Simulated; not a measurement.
# Exchange couplings of KFeF₃

KFeF₃ (space group Pm3̄m, No. 221), with a = 4.120 Å. The couplings belong to the antiferromagnetic state, calculated with the PBE+U functional (a plane-wave cutoff of 420 eV and 3 × 6 × 6 k-points for the magnetic cell of 10 atoms), with U = 4.5 eV on Fe d; the moments are 3.44 μB on Fe, counted near the atoms alone. They come from small turns of the moments, whose directions were held while everything else could respond. Energies follow E = −Σ J(ij) e(i)·e(j) over all i ≠ j (each pair enters twice) with unit vectors e; J > 0 favours parallel moments.

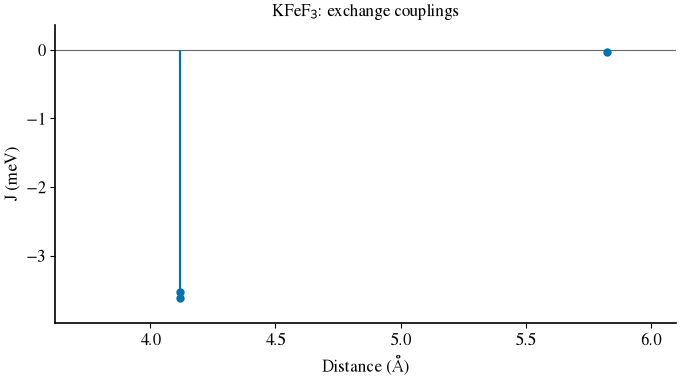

Pairs Fe–Fe at 4.12 Å (6 neighbours) have the strongest coupling: −3.59 meV, which favours antiparallel moments. No pair farther apart than 4.12 Å has more than a tenth of the largest coupling (pairs were taken out to 11.7 Å). As a check, the couplings were set against total energies of other collinear orders: the costliest of the three lies 43.2 meV a magnetic atom above this state in self-consistent runs, and 43.1 meV by the couplings. In experiment too, the crystal is an antiferromagnet.

What the underlying runs cost (PBE+U, spin-polarised, KFeF3, cutoff 420 eV), all on 4 threads of AMD EPYC 9R45 (Zen 5), shared host:

| run | atoms | k-mesh | wall time |
| --- | --- | --- | --- |
| SCF | 5 | 6×6×6 | 16 s |
| SCF | 10 | 6×3×6 | 3.6 s |
| SCF | 10 | 6×6×3 | 3.8 s |
| SCF, exchange couplings and bands, from a saved state | 10 | 3×6×6 | 4.2 min |

Each time is that of one step. Some steps read the files of earlier runs, which need not all be listed here.
